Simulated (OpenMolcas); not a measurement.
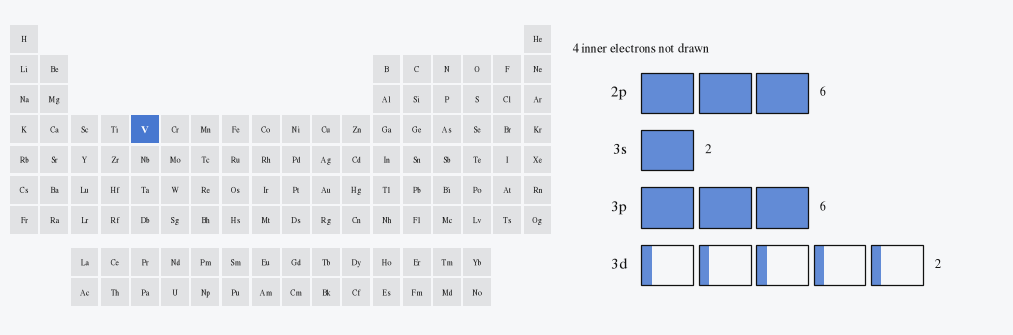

Left, the place of vanadium in the periodic table; right, the outer shells of the leading configuration of the lowest level: a box for each of the 2l + 1 orbitals, shaded by the share of the shell that is filled, with the electron count at the right.

## Multiconfigurational calculation for V³⁺

- system: V³⁺, among 2 point charges of −3 e at 2.03 Å, linear (D∞h), whose field is part of the energies.
- method: state-averaged CASSCF, active space 2 electrons in the shell 3d, basis ANO-RCC-VDZP, DKH2 scalar Hamiltonian, spin-orbit coupling by RASSI with atomic mean-field integrals (OpenMolcas)

## Summary

- outcome: converged
- energy of the lowest spin-free term: −951.12523 hartree
- energy of the lowest spin-orbit level: −951.12535 hartree
- largest spread among components of a term: 0.0 cm⁻¹
- hardware: 1 thread of Arm Neoverse V1, 24 GiB of memory available, shared host
- wall time: 4.9 s

## Remarks

Without dynamic correlation the splittings between terms come out too large, often by 20 to 50 %. Caveats: point charges lack covalency, field too small at true ligand charges.

## Input
```
&GATEWAY
Coord
1

V 0.0 0.0 0.0
Basis=ANO-RCC-VDZP
Group=XYZ
NoMove
AngMom=0.0 0.0 0.0
AMFI
XField
1 Angstrom 0
0.000000 0.000000 2.030000 -3.000000
&SEWARD
&RASSCF
FileOrb=start.orb
Symmetry=1
Spin=3
nActEl=2 0 0
Inactive=3 6
Ras2=5 0
CIRoot=10 10 1
SDav=10
CIMx=300
Iter=120 100
PrWF=0.3
OrbListing=Nothing
MaxOrb=0
>>> COPY $Project.JobIph JOB001
&RASSCF
FileOrb=start.orb
Symmetry=1
Spin=1
nActEl=2 0 0
Inactive=3 6
Ras2=5 0
CIRoot=15 15 1
SDav=15
CIMx=300
Iter=120 100
PrWF=0.3
OrbListing=Nothing
MaxOrb=0
>>> COPY $Project.JobIph JOB002
&RASSI
NrOfJobIphs=2 10 15
1 2 3 4 5 6 7 8 9 10
1 2 3 4 5 6 7 8 9 10 11 12 13 14 15
IphNames
JOB001
JOB002
EJob
SpinOrbit
DIPRint=1.0
SOCoupling=1000.0
Subsets=2
Property=9
'ANGMOM' 1 'ANGMOM' 2 'ANGMOM' 3 'MLTPL  1' 1 'MLTPL  1' 2 'MLTPL  1' 3
'AMFI' 1 'AMFI' 2 'AMFI' 3
SOProperty=3
'ANGMOM' 1 'ANGMOM' 2 'ANGMOM' 3
```

The file start.orb holds starting orbitals from an earlier step. A driver script formed the levels outside the program, from RASSI's spin-orbit matrix and the active-space energies, averaged over the components of each term or state.

Run as:
```bash
OMP_NUM_THREADS=1 MOLCAS_MEM=1689 MOLCAS_PROJECT=a pymolcas a.inp > a.log  # once for each step of the input, in one work folder
```

## Output (extracts)
```
--- SEWARD ---
Basis set label: V.ANO-RCC...5S4P2D1F.

      Electronic valence basis set:
      ------------------
      Associated Effective Charge  23.000000 au
      Associated Actual Charge     23.000000 au
      Nuclear Model: Point charge

      Shell  nPrim  nBasis  Cartesian Spherical Contaminant
         s      21       5        X
         p      15       4        X
         d      10       2                 X
         f       6       1                 X
                  Relativistic Douglas-Kroll-Hess integrals:
                    - DKH order of Hamiltonian: 2
                    - DKH order of Properties : 0
                  Atomic mean-field integrals
--- RASSCF ---
Wave function specifications:
      -----------------------------

      Number of closed shell electrons          18
      Number of electrons in active shells       2
      Max number of holes in RAS1 space          0
      Max nr of electrons in RAS3 space          0
      Number of inactive orbitals                9
      Number of active orbitals                  5
      Number of secondary orbitals              20
      Spin quantum number                      1.0
      State symmetry                             1
Orbital specifications:
      -----------------------

      Symmetry species                           1   2
                                                ag  au
      Frozen orbitals                            0   0
      Inactive orbitals                          3   6
      Active orbitals                            5   0
      RAS1 orbitals                              0   0
      RAS2 orbitals                              5   0
      RAS3 orbitals                              0   0
      Secondary orbitals                         7  13
      Deleted orbitals                           0   0
      Number of basis functions                 15  19
      Number of CSFs                            10
      Number of root(s) required                10
      Iter CI   SX   CI       RASSCF       Energy    max ROT     max BLB   max BLB  Level Ln srch  Step   QN
          iter iter root      energy       change     param      element    value   shift minimum  type update
 Nr of preliminary CI iterations:   1
        1   1    8    0  -950.88161750    0.00E+00   2.31E-01*   6  12 2 -3.93E-01*  0.29   0.00    SX    NO
        2   1    7    0  -951.06143219   -1.80E-01*  5.99E-02    4  10 2  1.04E-01*  0.43   0.00    SX    NO
        3   1    7    0  -951.06712120   -5.69E-03* -1.56E-02    6   9 2  8.32E-03*  0.40   0.00    SX    NO
        4   1    6    0  -951.06743268   -3.11E-04*  7.07E-03    4  10 2  3.63E-03*  0.40   0.00    SX    NO
        5   1    6    0  -951.06746094   -2.83E-05*  3.37E-03    6  12 2 -8.66E-04*  0.40   1.48    LS   YES
        6   1    6    0  -951.06746428   -3.34E-06*  8.77E-04    4  10 2 -1.48E-03*  0.39   1.01    QN   YES
        7   1    5    0  -951.06746550   -1.23E-06* -2.61E-04    4  10 2 -1.89E-04*  0.39   1.07    QN   YES
        8   1    4    0  -951.06746558   -7.35E-08*  4.99E-05    3  12 2 -2.32E-05   0.39   1.21    QN   YES
        9   1    3    0  -951.06746558   -2.74E-09   1.39E-06    6  12 2  5.46E-06   0.39   1.02    QN   YES
      Convergence after  9 iterations
       10   1    3    0  -951.06746558   -1.49E-11   1.39E-06    6  12 2  1.18E-06   0.39   1.02    QN   YES
      Natural orbitals and occupation numbers for root  1
      sym 1:   0.907333   0.092667   0.092667  -0.000000   0.907333
      Natural orbitals and occupation numbers for root  2
      sym 1:   0.500000   0.500000   0.000000   0.500000   0.500000
      Natural orbitals and occupation numbers for root  3
      sym 1:   0.500000   0.500000   0.000000   0.500000   0.500000
::    RASSCF root number  1 Total energy:   -951.12523122
::    RASSCF root number  2 Total energy:   -951.11113938
::    RASSCF root number  3 Total energy:   -951.11113938
::    RASSCF root number  4 Total energy:   -951.09327199
::    RASSCF root number  5 Total energy:   -951.09327199
::    RASSCF root number  6 Total energy:   -951.08692925
::    RASSCF root number  7 Total energy:   -951.08692925
::    RASSCF root number  8 Total energy:   -951.02449742
::    RASSCF root number  9 Total energy:   -950.97112296
::    RASSCF root number 10 Total energy:   -950.97112296
--- RASSCF ---
Wave function specifications:
      -----------------------------

      Number of closed shell electrons          18
      Number of electrons in active shells       2
      Max number of holes in RAS1 space          0
      Max nr of electrons in RAS3 space          0
      Number of inactive orbitals                9
      Number of active orbitals                  5
      Number of secondary orbitals              20
      Spin quantum number                      0.0
      State symmetry                             1
Orbital specifications:
      -----------------------

      Symmetry species                           1   2
                                                ag  au
      Frozen orbitals                            0   0
      Inactive orbitals                          3   6
      Active orbitals                            5   0
      RAS1 orbitals                              0   0
      RAS2 orbitals                              5   0
      RAS3 orbitals                              0   0
      Secondary orbitals                         7  13
      Deleted orbitals                           0   0
      Number of basis functions                 15  19
      Number of CSFs                            15
      Number of root(s) required                15
      Iter CI   SX   CI       RASSCF       Energy    max ROT     max BLB   max BLB  Level Ln srch  Step   QN
          iter iter root      energy       change     param      element    value   shift minimum  type update
 Nr of preliminary CI iterations:   1
        1   1    7    0  -950.99697634    0.00E+00  -1.70E-02    5  12 1 -7.09E-03*  0.39   0.00    SX    NO
        2   1    8    0  -950.99773755   -7.61E-04*  5.68E-03    6  12 2 -8.36E-03*  0.38   0.00    SX    NO
        3   1    7    0  -950.99780588   -6.83E-05*  3.08E-03    6  12 2 -1.09E-03*  0.38   0.00    SX    NO
        4   1    6    0  -950.99781627   -1.04E-05*  1.37E-03    6  12 2 -6.84E-04*  0.38   0.00    SX    NO
        5   1    6    0  -950.99781825   -1.98E-06*  1.10E-03    6  12 2 -2.14E-04*  0.38   1.81    LS   YES
        6   1    5    0  -950.99781874   -4.94E-07*  8.65E-05    4  10 2  1.81E-04*  0.38   1.00    QN   YES
        7   1    4    0  -950.99781876   -1.80E-08*  2.04E-05    3  12 2  1.36E-05   0.38   1.02    QN   YES
        8   1    3    0  -950.99781876   -9.60E-10   2.61E-06    3  12 2  1.77E-06   0.38   1.13    QN   YES
      Convergence after  8 iterations
        9   1    3    0  -950.99781876   -1.38E-11   2.61E-06    6  12 2 -2.72E-07   0.38   1.13    QN   YES
      Natural orbitals and occupation numbers for root  1
      sym 1:   1.000000  -0.000000   0.000000  -0.000000   1.000000
      Natural orbitals and occupation numbers for root  2
      sym 1:   1.000000   0.000000   0.000000   0.000000   1.000000
      Natural orbitals and occupation numbers for root  3
      sym 1:   0.871300   0.091738   0.091738   0.073923   0.871300
::    RASSCF root number  1 Total energy:   -951.08139731
::    RASSCF root number  2 Total energy:   -951.08139731
::    RASSCF root number  3 Total energy:   -951.07775613
::    RASSCF root number  4 Total energy:   -951.04677205
::    RASSCF root number  5 Total energy:   -951.04677205
::    RASSCF root number  6 Total energy:   -951.02145124
::    RASSCF root number  7 Total energy:   -951.02145124
::    RASSCF root number  8 Total energy:   -951.01714265
::    RASSCF root number  9 Total energy:   -951.01714265
::    RASSCF root number 10 Total energy:   -950.96125325
::    RASSCF root number 11 Total energy:   -950.96125325
::    RASSCF root number 12 Total energy:   -950.93548736
::    RASSCF root number 13 Total energy:   -950.93548736
::    RASSCF root number 14 Total energy:   -950.92816083
::    RASSCF root number 15 Total energy:   -950.83435674
--- RASSI ---
SPIN-FREE ENERGIES:
  (Shifted by EMIN (a.u.) =       -951.1252312228)

 SF State       Relative EMIN(au)   Rel lowest level(eV)    D:o, cm**(-1)      L_eff

     1             0.0000000000        0.0000000000              0.0000         2.2
     2             0.0140918411        0.3834585312           3092.8016         3.0
     3             0.0140918411        0.3834585312           3092.8016         3.0
     4             0.0319592356        0.8696551045           7014.2415         2.8
     5             0.0319592356        0.8696551045           7014.2415         2.8
     6             0.0383019770        1.0422498889           8406.3123         3.0
     7             0.0383019770        1.0422498889           8406.3123         3.0
    11             0.0438339136        1.1927815541           9620.4320         4.0
    12             0.0438339136        1.1927815541           9620.4320         4.0
    13             0.0474750963        1.2918631821          10419.5793         2.0
    14             0.0784591727        2.1349828520          17219.7980         2.2
    15             0.0784591727        2.1349828520          17219.7980         2.2
     8             0.1007338040        2.7411064482          22108.5145         2.2
    16             0.1037799817        2.8239971662          22777.0732         2.4
    17             0.1037799817        2.8239971662          22777.0732         2.4
    18             0.1080885679        2.9412397702          23722.6986         4.0
    19             0.1080885679        2.9412397702          23722.6986         4.0
    10             0.1541082585        4.1934993455          33822.8532         1.4
     9             0.1541082585        4.1934993455          33822.8532         1.4
    20             0.1639779770        4.4620680685          35989.0061         3.7
    21             0.1639779770        4.4620680685          35989.0061         3.7
    22             0.1897438658        5.1631936193          41643.9650         3.7
    23             0.1897438658        5.1631936193          41643.9650         3.7
    24             0.1970703901        5.3625585018          43251.9512         3.8
    25             0.2908744873        7.9150980240          63839.5709         0.5
     Dipole printing threshold changed to   1.00000000E+00
Eigenvalues of complex Hamiltonian:
   -----------------------------------
  (Shifted by EMIN (a.u.) =       -951.1252312228)

 SO State       Relative EMIN(au)   Rel lowest level(eV)    D:o, cm**(-1)     J-value

     1            -0.0001148528        0.0000000000              0.0000         2.4
     2            -0.0000270286        0.0023898200             19.2752         2.3
     3            -0.0000270286        0.0023898200             19.2752         2.3
     4             0.0126249185        0.3466668384           2796.0566         1.5
     5             0.0126249185        0.3466668384           2796.0566         1.5
     6             0.0140622674        0.3857790951           3111.5182         1.7
     7             0.0140622674        0.3857790951           3111.5182         1.7
     8             0.0154836845        0.4244578242           3423.4832         1.5
     9             0.0154836845        0.4244578242           3423.4832         1.5
    10             0.0315264603        0.8610039917           6944.4655         2.8
    11             0.0315291949        0.8610784057           6945.0657         2.8
    12             0.0317497498        0.8670800086           6993.4719         2.7
    13             0.0317497498        0.8670800086           6993.4719         2.7
    14             0.0322236798        0.8799763027           7097.4875         2.6
    15             0.0322236798        0.8799763027           7097.4875         2.6
    16             0.0375446034        1.0247660106           8265.2953         2.7
    17             0.0375446034        1.0247660106           8265.2953         2.7
    18             0.0384800661        1.0502212460           8470.6056         2.9
    19             0.0384800661        1.0502212460           8470.6056         2.9
    20             0.0392443943        1.0710196771           8638.3563         2.5
    21             0.0392443943        1.0710196771           8638.3563         2.5
    22             0.0438656363        1.1967700779           9652.6016         1.6
    23             0.0438656363        1.1967700779           9652.6016         1.6
    24             0.0475666251        1.2974791131          10464.8748         2.0
    25             0.0784784595        2.1386329772          17249.2382         2.0
    26             0.0784784595        2.1386329772          17249.2382         2.0
    27             0.1007239178        2.7439627360          22131.5520         2.5
    28             0.1007632232        2.7450322916          22140.1786         2.3
    29             0.1007632232        2.7450322916          22140.1786         2.3
    30             0.1037794848        2.8271089510          22802.1715         1.5
    31             0.1037794848        2.8271089510          22802.1715         1.5
    32             0.1081005152        2.9446901758          23750.5280         2.8
    33             0.1081005152        2.9446901758          23750.5280         2.8
    34             0.1536018471        4.1828444948          33736.9161         1.4
    35             0.1536162429        4.1832362238          33740.0756         1.4
    36             0.1541146383        4.1967982536          33849.4607         1.6
    37             0.1541146383        4.1967982536          33849.4607         1.6
    38             0.1545605922        4.2089332775          33947.3363         1.4
    39             0.1545605922        4.2089332775          33947.3363         1.4
    40             0.1640517542        4.4672009534          36030.4056         3.2
    41             0.1640517542        4.4672009534          36030.4056         3.2
Weights of the five most important spin-orbit-free states for each spin-orbit state.

 SO State  Total energy (au)           Spin-free states, spin, and weights
 -------------------------------------------------------------------------------------------------------
    1        -0.000115       1 1.0  0.9970   13 0.0  0.0013    5 1.0  0.0008    4 1.0  0.0008   25 0.0  0.0000
    2        -0.000027       1 1.0  0.9992    4 1.0  0.0004    5 1.0  0.0004   14 0.0  0.0000   15 0.0  0.0000
    3        -0.000027       1 1.0  0.9992    5 1.0  0.0004    4 1.0  0.0004   15 0.0  0.0000   14 0.0  0.0000
    4         0.012625       2 1.0  0.4994    3 1.0  0.4994    6 1.0  0.0006    7 1.0  0.0005   17 0.0  0.0001
    5         0.012625       3 1.0  0.4994    2 1.0  0.4994    7 1.0  0.0006    6 1.0  0.0005   16 0.0  0.0001
    6         0.014062       3 1.0  0.8600    2 1.0  0.1389    6 1.0  0.0005    7 1.0  0.0005   18 0.0  0.0000
    7         0.014062       2 1.0  0.8600    3 1.0  0.1389    6 1.0  0.0005    7 1.0  0.0005   19 0.0  0.0000
    8         0.015484       3 1.0  0.4994    2 1.0  0.4994   12 0.0  0.0006   11 0.0  0.0006   13 0.0  0.0000
    9         0.015484       3 1.0  0.4994    2 1.0  0.4994   11 0.0  0.0006   12 0.0  0.0006   13 0.0  0.0000
   10         0.031526       4 1.0  0.5000    5 1.0  0.5000    9 1.0  0.0000   10 1.0  0.0000    1 1.0  0.0000
   11         0.031529       5 1.0  0.4981    4 1.0  0.4981   13 0.0  0.0019    1 1.0  0.0018    8 1.0  0.0002
   12         0.031750       5 1.0  0.9656    7 1.0  0.0163    6 1.0  0.0163    1 1.0  0.0007   15 0.0  0.0007
```

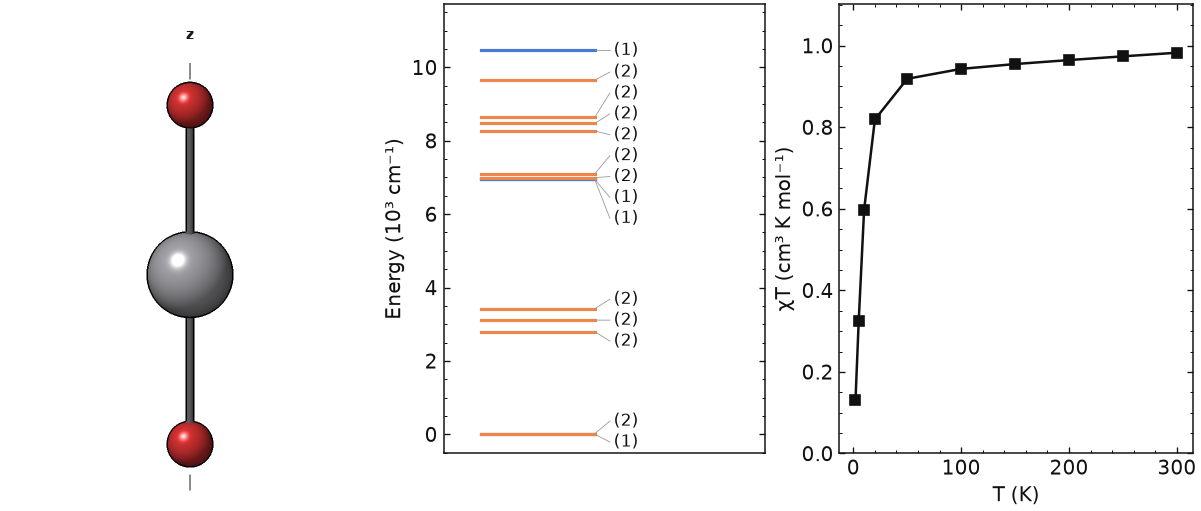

V³⁺ (3d²) among 2 point charges of −3 e at 2.03 Å, arranged as: linear (D∞h), with its levels and susceptibility. Labels give the representation in O, Td, D4 or D3 as the site allows (double group for half-integer spin) where it could be assigned and, in brackets, the degeneracy; spin-free states, where drawn, share the zero of the spin-orbit levels. Powder susceptibility by Van Vleck's formula. The ground level is non-degenerate, 100 % from states of spin multiplicity 3. The next level lies at 19 cm⁻¹. χT is 0.130 cm³ K mol⁻¹ at 2 K and 0.983 at 300 K, an effective moment of 2.80 μB.
